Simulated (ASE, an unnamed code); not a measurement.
# How settings change the result for ZnP2(001) slab (96 atoms)

One fixed geometry of ZnP2(001) slab (96 atoms) is solved on a ladder of settings. A setting counts as converged where the r.m.s. difference of forces stays under 1 % of the r.m.s. force.

Calculated with the unnamed code; Kohn-Sham DFT, PBE, PAW (set soft_2), plane waves.

## 1. Starting point

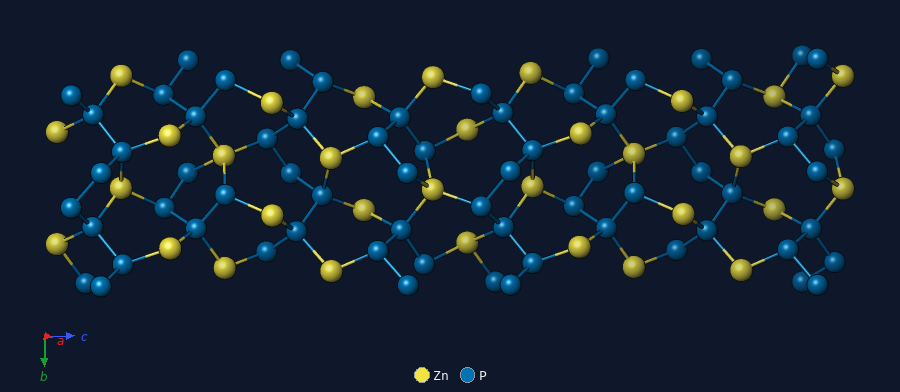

The starting structure, seen from the side, with the c axis across the page (zinc yellow, phosphorus blue). Some periodic images of atoms are drawn too.

The cell holds 96 atoms: 32 Zn and 64 P. Cell: a = 5.080 Å, b = 10.160 Å, c = 45.310 Å, α = 90.0°, β = 90.0°, γ = 90.0°. It derives from ZnP2 (P4_12_12, COD entry). P4_12_12 (COD entry) ZnP2 (cell 5.08, 5.08, 18.59, 90, 90, 90), (001) slab of 2 repeat layers, 1 x 2 surface cells, 10 Å of vacuum; atoms within 3.5 Å of the bottom held; not relaxed, displaced by a Gaussian of 0.02 Å. Vacuum lies along c.

Before any run, some limits are plain. The cell is under 6 Å thick along one periodic direction, so every atom has periodic images of itself close by, which move with it.

## 2. Plane-wave single point

This run is the reference for what follows, at a cutoff of 420 eV.

Input file input.yaml:

```yaml
crystal:
  lattice:
    - [5.08, 0.0, 0.0]
    - [0.0, 10.16, 0.0]
    - [0.0, 0.0, 45.30985]
  atoms:
    - { symbol: Zn, position: [0.15241, 0.32014, 0.11038] }
    - { symbol: Zn, position: [0.83576, 0.18491, 0.31493] }
    - { symbol: Zn, position: [0.86532, 0.3275, 0.21232] }
    - { symbol: Zn, position: [0.13458, 0.17123, 0.4179] }
    - { symbol: Zn, position: [0.34194, 0.06954, 0.17179] }
    - { symbol: Zn, position: [0.6484, 0.43292, 0.37682] }
    - { symbol: Zn, position: [0.62913, 0.07717, 0.47933] }
    - { symbol: Zn, position: [0.36591, 0.42465, 0.27404] }
    - { symbol: P, position: [0.98873, 0.49072, 0.14196] }
    - { symbol: P, position: [0.01122, 0.00878, 0.34629] }
    - { symbol: P, position: [0.52358, 0.2478, 0.24355] }
    - { symbol: P, position: [0.48807, 0.25615, 0.44822] }
    - { symbol: P, position: [0.51843, 0.23908, 0.14107] }
    - { symbol: P, position: [0.48613, 0.26079, 0.34604] }
    - { symbol: P, position: [0.98524, 0.49488, 0.44821] }
    - { symbol: P, position: [0.01746, 0.00741, 0.24354] }
    - { symbol: P, position: [0.81389, 0.1494, 0.11474] }
    - { symbol: P, position: [0.18295, 0.35278, 0.32006] }
    - { symbol: P, position: [0.19768, 0.15641, 0.21629] }
    - { symbol: P, position: [0.79936, 0.33849, 0.42186] }
    - { symbol: P, position: [0.67921, 0.40175, 0.1675] }
    - { symbol: P, position: [0.31465, 0.10071, 0.37373] }
    - { symbol: P, position: [0.2978, 0.40833, 0.47606] }
    - { symbol: P, position: [0.6988, 0.0862, 0.27059] }
    - { symbol: Zn, position: [0.15315, 0.31663, 0.5208] }
    - { symbol: Zn, position: [0.84123, 0.18372, 0.72511] }
    - { symbol: Zn, position: [0.86808, 0.32497, 0.62338] }
    - { symbol: Zn, position: [0.13546, 0.17532, 0.82825] }
    - { symbol: Zn, position: [0.35028, 0.06426, 0.58112] }
    - { symbol: Zn, position: [0.65647, 0.43167, 0.7867] }
    - { symbol: Zn, position: [0.63198, 0.07857, 0.8892] }
    - { symbol: Zn, position: [0.36355, 0.42348, 0.68433] }
    - { symbol: P, position: [0.98717, 0.4886, 0.55121] }
    - { symbol: P, position: [0.01276, 0.01055, 0.75712] }
    - { symbol: P, position: [0.52477, 0.24578, 0.65383] }
    - { symbol: P, position: [0.48155, 0.25476, 0.8593] }
    - { symbol: P, position: [0.5023, 0.23842, 0.55092] }
    - { symbol: P, position: [0.48258, 0.25733, 0.7556] }
    - { symbol: P, position: [0.97924, 0.4963, 0.8582] }
    - { symbol: P, position: [0.01974, 0.00563, 0.65418] }
    - { symbol: P, position: [0.81655, 0.14793, 0.52472] }
    - { symbol: P, position: [0.18636, 0.3517, 0.72965] }
    - { symbol: P, position: [0.19766, 0.15811, 0.62668] }
    - { symbol: P, position: [0.79422, 0.34363, 0.83176] }
    - { symbol: P, position: [0.68347, 0.4009, 0.57803] }
    - { symbol: P, position: [0.3165, 0.10035, 0.78318] }
    - { symbol: P, position: [0.30309, 0.40899, 0.88549] }
    - { symbol: P, position: [0.71087, 0.09216, 0.68074] }
    - { symbol: Zn, position: [0.15172, 0.81589, 0.11037] }
    - { symbol: Zn, position: [0.84695, 0.68284, 0.31527] }
    - { symbol: Zn, position: [0.8584, 0.82664, 0.21293] }
    - { symbol: Zn, position: [0.13993, 0.67081, 0.41758] }
    - { symbol: Zn, position: [0.33468, 0.56622, 0.17148] }
    - { symbol: Zn, position: [0.65566, 0.93234, 0.37718] }
    - { symbol: Zn, position: [0.63826, 0.57367, 0.47895] }
    - { symbol: Zn, position: [0.36152, 0.92067, 0.27497] }
    - { symbol: P, position: [0.99781, 0.9914, 0.14153] }
    - { symbol: P, position: [0.01394, 0.50822, 0.34645] }
    - { symbol: P, position: [0.52658, 0.74384, 0.24384] }
    - { symbol: P, position: [0.47963, 0.75374, 0.44977] }
    - { symbol: P, position: [0.51241, 0.73571, 0.14055] }
    - { symbol: P, position: [0.4868, 0.75893, 0.34493] }
    - { symbol: P, position: [0.97973, 0.99196, 0.44897] }
    - { symbol: P, position: [0.02813, 0.50443, 0.2431] }
    - { symbol: P, position: [0.8114, 0.64637, 0.11442] }
    - { symbol: P, position: [0.18308, 0.85182, 0.31962] }
    - { symbol: P, position: [0.20698, 0.65676, 0.21724] }
    - { symbol: P, position: [0.79334, 0.84215, 0.42162] }
    - { symbol: P, position: [0.68124, 0.89957, 0.16825] }
    - { symbol: P, position: [0.31262, 0.60235, 0.3732] }
    - { symbol: P, position: [0.29535, 0.90874, 0.47548] }
    - { symbol: P, position: [0.70347, 0.59284, 0.27044] }
    - { symbol: Zn, position: [0.15081, 0.81579, 0.52078] }
    - { symbol: Zn, position: [0.84602, 0.68338, 0.72641] }
    - { symbol: Zn, position: [0.86854, 0.82627, 0.62211] }
    - { symbol: Zn, position: [0.12634, 0.6748, 0.82829] }
    - { symbol: Zn, position: [0.34588, 0.56561, 0.58308] }
    - { symbol: Zn, position: [0.6587, 0.93484, 0.78716] }
    [... 12 atom lines left out ...]
    - { symbol: P, position: [0.1983, 0.65538, 0.62679] }
    - { symbol: P, position: [0.80113, 0.84299, 0.83166] }
    - { symbol: P, position: [0.68462, 0.89991, 0.57817] }
    - { symbol: P, position: [0.31656, 0.60004, 0.78317] }
    - { symbol: P, position: [0.29674, 0.90661, 0.88596] }
    - { symbol: P, position: [0.70448, 0.59132, 0.67963] }
kpoints:
  mp_grid: { grid: [3, 1, 1] }
hamiltonian:
  xc: pbe
scf:
  occupations: { method: fermi_dirac, width: 0.025 }
output:
  forces: true
  populations: true
  dos:
    method: { smearing: { sigma: 0.1 } }
    de: 0.1
    projected: { site_lists: { P: [P], Zn: [Zn] } }
  eigenvalues: true
  write_density: true
  write_potential: true
  volumetric_format: npy
  elf: true
```

Launch:

```console
> dft run input.yaml --threads 4 --pin off --max-ram 8192MiB --backend cpu --events-out ev --progress --plain --runs-dir out
```

Numbers of over 12 decimals in the logs are rounded to 6 here.

Log:

```text
Engine: dft, x86_64-unknown-linux-gnu
Pseudopotentials: kind: paw
Pseudopotential: Zn, paw, valence charge 12, recommended cutoff 420 eV (normal), Zn.paw
Pseudopotential: P, paw, valence charge 5, recommended cutoff 420 eV (normal), P.paw
[... 5 lines on functional and potentials left out ...]
Crystal: 96 atoms, lattice volume = 2338.568 Å³
Basis set: ecut = 420 eV, 45635 PW (Γ), exchange–correlation on 72×144×640 points (8 copies of the dense FFT grid, shifted against one another)
Bands: 448, of which v1, the nominal top of the filled ones, is band 352 counted from 1 (351 counted from 0)
Symmetry: 1 space group operations
Space group: P1 (ITA 1), of the structure as read, at distance tolerance 1.3e-4 Å
k-points: 2 of 3 (time reversal used)
[... 5 lines on functional and potentials left out ...]
Initial density: superposition of atomic densities (neutral atoms: chi_scale 0, normalization atom), corrected by the library's trained network
Initial wavefunctions: pseudopotential atomic-orbital guess
Functional: x = pbe(κ = 0.804, μ = 0.219515), c = pbe(β = 0.066725)
SCF iter   1: F=—  HF=-154592.753482 eV  |F-HF|=—  |Δ(HF+E_count)|=         —  Δρ=2.06e-3  dr2=1.66e-1  ethr=1.77e-3  ⟨swp⟩=8.5  Hψ=4678  notcnv=0  defer=115
preconditioner: auto → Resta (q_TF=auto, 2.234 Å⁻¹)  ε∞=5.7  [insulator: Δε(μ)=1.094 eV  Ē_g=9.356 eV  σ=0.025 eV  W_gap=1.00  n_scr=424 (ndim 8)  ℏωp=20.4 eV  f_vac=0.176  D(μ)=0.00/eV (n_scr^D=0)  ε∞_Penn≈5.7  vacuum switching on, ρ_ref=6.3e-3 e/Å³]
SCF iter   2: F=—  HF=-154592.708068 eV  |F-HF|=—  |Δ(HF+E_count)|=   4.54e-2  Δρ=1.07e-3  dr2=4.36e-2  ethr=2.36e-5  ⟨swp⟩=2.5  Hψ=1683  notcnv=0  defer=177
SCF iter   3: F=—  HF=-154592.707228 eV  |F-HF|=—  |Δ(HF+E_count)|=   8.40e-4  Δρ=5.59e-4  dr2=6.61e-3  ethr=6.19e-6  ⟨swp⟩=2.0  Hψ=1416  notcnv=0  defer=177
SCF iter   4: F=—  HF=-154592.705493 eV  |F-HF|=—  |Δ(HF+E_count)|=   1.74e-3  Δρ=2.26e-4  dr2=1.24e-3  ethr=9.39e-7  ⟨swp⟩=3.0  Hψ=1356  notcnv=0  defer=177
SCF iter   5: F=—  HF=-154592.705738 eV  |F-HF|=—  |Δ(HF+E_count)|=   2.45e-4  Δρ=6.47e-5  dr2=2.20e-4  ethr=1.76e-7  ⟨swp⟩=2.0  Hψ=1474  notcnv=0  defer=177
SCF iter   6: F=—  HF=-154592.705835 eV  |F-HF|=—  |Δ(HF+E_count)|=   9.68e-5  Δρ=3.94e-5  dr2=4.82e-5  ethr=3.12e-8  ⟨swp⟩=2.5  Hψ=1412  notcnv=0  defer=177
SCF iter   7: F=—  HF=-154592.706359 eV  |F-HF|=—  |Δ(HF+E_count)|=   5.24e-4  Δρ=2.14e-5  dr2=9.93e-6  ethr=6.84e-9  ⟨swp⟩=3.0  Hψ=1403  notcnv=0  defer=177
SCF iter   8: F=—  HF=-154592.706358 eV  |F-HF|=—  |Δ(HF+E_count)|=   6.47e-7  Δρ=5.72e-6  dr2=1.21e-6  ethr=1.41e-9  ⟨swp⟩=2.0  Hψ=1321  notcnv=0  defer=177
SCF iter   9: F=—  HF=-154592.706359 eV  |F-HF|=—  |Δ(HF+E_count)|=   6.66e-7  Δρ=2.09e-6  dr2=1.62e-7  ethr=1.72e-10  ⟨swp⟩=3.0  Hψ=1386  notcnv=0  defer=177
SCF iter  10: F=-154592.706359 eV  HF=-154592.706359 eV  |F-HF|=2.32e-8  |Δ(HF+E_count)|=   1.63e-7  Δρ=1.12e-6  dr2=3.82e-8  ethr=1.42e-11  ⟨swp⟩=20.5  Hψ=9359  notcnv=0
SCF 1 converged in 10 iterations: F = -154592.706359 eV  dr2 = 3.82e-8
  greatest PAW one-centre occupation: 0.984 electrons in one spin orbital (limit 2), on the Zn atom at site 0 (counted from 0), in its partial waves of l = 2
WARN: The output density's exchange-correlation potential varies sharply where the density is thin. Do not read a vacuum level from v_tot or v_xc, or from such a field of the output density. On a cell that repeats whose density bears no net charge and no dipole along the vacuum's axis use v_es (v_loc + v_h of the components); [...]
SCF converged after 10 iterations
Free energy (F): -154592.706359 eV
Harris-Foulkes:  -154592.706359 eV  (|F-HF|=2.32e-8)
Internal energy: -154592.706359 eV  (E = F + TS)
E sigma→0 (E₀):  -154592.706359 eV
Fermi energy:    4.954228 eV
--- Per-component energies (eV) ---
  E_band       = -1065.527451
  E_kinetic    = 8707.850337
  E_local      = -283820.977190  (includes V_loc(G=0)·N_el)
  E_nonlocal   = 21716.620331
  E_hartree    = 135467.112174
  E_xc         = -8344.149717
  E_vxc        = -5572.832690  (∫ρ·V_xc dr)
  E_paw        = -94840.050731  (= ΣΔE_a)
  E_vpaw       = -13030.333821  (= ΣTr[D̂ρ^β])
  E_aug_tail   = -0.011197  (compensation charges beyond the density's cutoff)
  E_ewald      = 66520.899635
  E_smearing   = -0.000000  (= −TS)
  E_closure    = -0.000000  (closes the sum)
  Σ components = -154592.706359   (vs F -154592.706359, Δ=0.00e0)
--- Forces (eV/Å), atoms counted from 1 ---
  atom   1  Zn    -0.17896302    -0.67749203     1.33123376
  atom   2  Zn     0.25424238    -0.04856650     0.24834005
  atom   3  Zn     0.06457995    -0.00928891     0.07672417
  atom   4  Zn    -0.04411424     0.01495299     0.38415539
  atom   5  Zn     0.24898458    -0.31931540    -0.09362000
  atom   6  Zn     0.14953362     0.10181447    -0.01818263
  atom   7  Zn     0.14106634     0.00271438    -0.03541466
  atom   8  Zn     0.06860454    -0.10121593     0.18379501
  atom   9  P      0.36866305     0.46357838    -0.34318371
  atom  10  P     -0.41340572     0.51404233     0.29623163
  atom  11  P     -0.16949792    -0.50166905     0.10942240
  atom  12  P     -0.82091934    -0.37609171     0.60928381
  atom  13  P     -0.33125469     0.28908439    -0.46151744
  atom  14  P      0.36071516    -0.15403007     0.18072981
[...]
atom  95  P     -0.03906579    -0.28981712     1.11150244
  atom  96  P     -0.44272268     0.28339934     0.76412719
  max |Σ_I F_I| component: 1.05e-5 eV/Å
--- Band table (eV) ---
  k-point 0: bands = ["-9.2424", "-9.2136", "-9.1556", "-9.1002", [... 432 levels ...], "8.9598", "9.0612", "9.0828", "9.1292", "9.1373", "9.1694", "9.2105", "9.3389", "9.3692", "9.4139", "9.4201", "9.4584"]
  k-point 1: bands = ["-8.9687", "-8.9556", "-8.9105", "-8.8393", [... 432 levels ...], "9.0803", "9.0956", "9.1095", "9.1627", "9.1726", "9.1871", "9.2340", "9.2593", "9.2799", "9.2903", "9.3124", "9.3319"]
--- Löwdin populations: 96 sites ---
  site symbol       q [e]
     0     Zn     10.9007
     1     Zn     10.7979
     2     Zn     10.7872
[...]
95      P      5.4282
  spilling = 0.014610 (of n_electrons = 704.000000)
```

It took 2.5 min on 4 threads of Intel Xeon Platinum 8259CL at 2.50GHz (Skylake/Cascade Lake), shared host; peak memory 5.4 GiB.

The program notes that it cut back its work space to fit the memory limit and the exchange-correlation potential is rough where the density is thin.

The run gave:

```
free energy                                      : -154592.7064 eV
free energy per atom                             : -1610.3407 eV/atom
SCF cycles                                       : 10
r.m.s. force component                           : 0.3896 eV/Å
longest force                                    : 1.504 eV/Å
Fermi energy                                     : 4.954 eV
gap (highest filled to lowest empty level) : 0.9667 eV
potential in mid-vacuum, over the Fermi level    : 3.859 eV
potential 4.5 Å over the upper face              : 3.865 eV
potential 4.5 Å under the lower face             : 3.852 eV
spilling of the projection                       : 0.01461
```

The r.m.s. force component of 0.39 eV/Å sets the scale for the differences below.

## 3. Cutoff 250 eV

A lower cutoff means fewer plane waves; the question is what that does to the forces. It goes from 420 to 250 eV.

input.yaml, the sections that differ from step 2:

```yaml
output:
  forces: true
  populations: true
  dos:
    method: { smearing: { sigma: 0.15 } }
    de: 0.1
    projected: { site_lists: { P: [P], Zn: [Zn] } }
  eigenvalues: true
basis:
  ecutwfc: "250 eV"
# crystal, kpoints, hamiltonian, scf: as in step 2
```

Log:

```text
Warning: basis.ecutwfc = 250 eV is below the records' recommended 420 eV, and the density's cutoff is lower with it unless basis.ecutrho_ratio is high enough to keep the records' density cutoff: compare with a run at a higher cutoff
[...]
Crystal: 96 atoms, lattice volume = 2338.568 Å³
Basis set: ecut = 250 eV, 21075 PW (Γ), exchange–correlation on 54×108×480 points (8 copies of the dense FFT grid, shifted against one another)
Bands: 448, of which v1, the nominal top of the filled ones, is band 352 counted from 1 (351 counted from 0)
Symmetry: 1 space group operations
[...]
k-points: 2 of 3 (time reversal used)
[...]
SCF iter   1: F=—  HF=-154551.046875 eV  |F-HF|=—  |Δ(HF+E_count)|=         —  Δρ=1.05e-2  dr2=1.21e0  ethr=1.77e-3  ⟨swp⟩=8.5  Hψ=4631  notcnv=0  defer=63
[...]
SCF iter  11: F=-154546.370178 eV  HF=-154546.370178 eV  |F-HF|=1.24e-8  |Δ(HF+E_count)|=   1.04e-7  Δρ=7.85e-7  dr2=1.82e-8  ethr=1.42e-11  ⟨swp⟩=6.0  Hψ=3019  notcnv=0
SCF 1 converged in 11 iterations: F = -154546.370178 eV  dr2 = 1.82e-8
[...]
SCF converged after 11 iterations
Free energy (F): -154546.370178 eV
[...]
Internal energy: -154546.370178 eV  (E = F + TS)
E sigma→0 (E₀):  -154546.370178 eV
Fermi energy:    4.949261 eV
[...]
--- Forces (eV/Å), atoms counted from 1 ---
  atom   1  Zn    -0.15627731    -0.66148819     1.24186215
  atom   2  Zn     0.27194078    -0.03993237     0.22486766
  atom   3  Zn     0.06508988    -0.00993303     0.04867304
  atom   4  Zn    -0.05031447     0.02400760     0.36789349
  atom   5  Zn     0.26565108    -0.32397511    -0.07027590
  atom   6  Zn     0.15254697     0.10213154     0.00900923
  atom   7  Zn     0.13972311     0.00052669    -0.00695015
  atom   8  Zn     0.06948339    -0.09781973     0.22216223
  atom   9  P      0.25051146     0.48494731    -0.35004120
  atom  10  P     -0.30369765     0.48239147     0.29964938
  atom  11  P     -0.21131391    -0.61977162     0.11815069
  atom  12  P     -0.78950183    -0.26703389     0.62035321
  atom  13  P     -0.25317470     0.33592697    -0.47205865
  atom  14  P      0.24963604    -0.19752775     0.18027689
[...]
atom  95  P     -0.07697082    -0.33300737     1.06569675
  atom  96  P     -0.40799434     0.32656738     0.66743514
  max |Σ_I F_I| component: 1.84e-5 eV/Å
--- Band table (eV) ---
[...]
--- Löwdin populations: 96 sites ---
  site symbol       q [e]
     0     Zn     10.8958
     1     Zn     10.7995
     2     Zn     10.7896
[...]
95      P      5.4316
  spilling = 0.014236 (of n_electrons = 704.000000)
```

Run time: 69 s. Hardware: 4 threads; peak memory 3.9 GiB; 4.4 min of CPU time.

The program notes that the cutoff lies under the one recommended for these potentials.

Forces differ from the reference by 56 meV/Å r.m.s., 14 % of their size, far over a tolerance of 1 %; the energy by +483 meV/atom and the gap by +0.012 eV. The setting is coarser than the default on purpose.

## 4. Functional LDA

LDA has no gradient correction and tends to overbind.

This step: Kohn-Sham DFT, LDA, PAW (set soft_2), plane waves (unnamed code).

input.yaml, the sections that differ from step 3:

```yaml
hamiltonian:
  xc: lda
output:
  forces: true
  populations: true
  dos:
    method: { smearing: { sigma: 0.08 } }
    de: 0.1
    projected: { site_lists: { P: [P], Zn: [Zn] } }
  eigenvalues: true
# crystal, kpoints, scf: as in step 3
# basis: removed
```

Log:

```text
[...]
Crystal: 96 atoms, lattice volume = 2338.568 Å³
Basis set: ecut = 420 eV, 45635 PW (Γ)
Bands: 448, of which v1, the nominal top of the filled ones, is band 352 counted from 1 (351 counted from 0)
Symmetry: 1 space group operations
[...]
k-points: 2 of 3 (time reversal used)
[...]
SCF iter   1: F=—  HF=-150356.782702 eV  |F-HF|=—  |Δ(HF+E_count)|=         —  Δρ=4.59e-3  dr2=4.83e-1  ethr=1.77e-3  ⟨swp⟩=8.5  Hψ=4704  notcnv=0  defer=120
[...]
SCF iter   9: F=—  HF=-150356.631075 eV  |F-HF|=—  |Δ(HF+E_count)|=   1.80e-8  Δρ=2.55e-6  dr2=3.66e-7  ethr=2.83e-10  ⟨swp⟩=3.0  Hψ=1346  notcnv=0  defer=177
SCF iter  10: F=-150356.631075 eV  HF=-150356.631075 eV  |F-HF|=3.86e-8  |Δ(HF+E_count)|=   1.40e-8  Δρ=1.26e-6  dr2=7.57e-8  ethr=1.42e-11  ⟨swp⟩=16.0  Hψ=5865  notcnv=0
SCF 1 converged in 10 iterations: F = -150356.631075 eV  dr2 = 7.57e-8
[...]
SCF converged after 10 iterations
Free energy (F): -150356.631075 eV
[...]
Internal energy: -150356.631075 eV  (E = F + TS)
E sigma→0 (E₀):  -150356.631075 eV
Entropy (-TS):   -0.000000 eV (-0.000 meV/atom)
Fermi energy:    4.659258 eV
[...]
Σ components = -150356.631075   (vs F -150356.631075, Δ=0.00e0)
--- Forces (eV/Å), atoms counted from 1 ---
  atom   1  Zn    -0.27087542    -0.73881473     1.72803913
  atom   2  Zn     0.22175485    -0.08817049     0.30857821
  atom   3  Zn     0.01907530    -0.00110958     0.15189425
  atom   4  Zn    -0.00033408     0.00439175     0.41608431
[...]
atom  96  P     -0.47439028     0.25794307     0.79698521
  max |Σ_I F_I| component: 2.22e-4 eV/Å
--- Band table (eV) ---
[...]
--- Löwdin populations: 96 sites ---
  site symbol       q [e]
     0     Zn     10.9240
     1     Zn     10.8184
     2     Zn     10.8072
[...]
95      P      5.4133
  spilling = 0.014983 (of n_electrons = 704.000000)
```

It took 2.1 min on 4 threads; peak memory 5.5 GiB.

Forces differ from the reference by 83 meV/Å r.m.s., 21 % of their size; the gap by -0.078 eV.

(Continued in part 2 of 3.)

[Logs are printed without paths, hosts, clocks, repeated set-up lines and the standing remarks that a program may print on its own settings, such as how far it seeks lower states.]

[Hosts, paths, dates, database ids (printed as entryN), source tags and the programs' standing remarks are cut or masked in the printed files.]
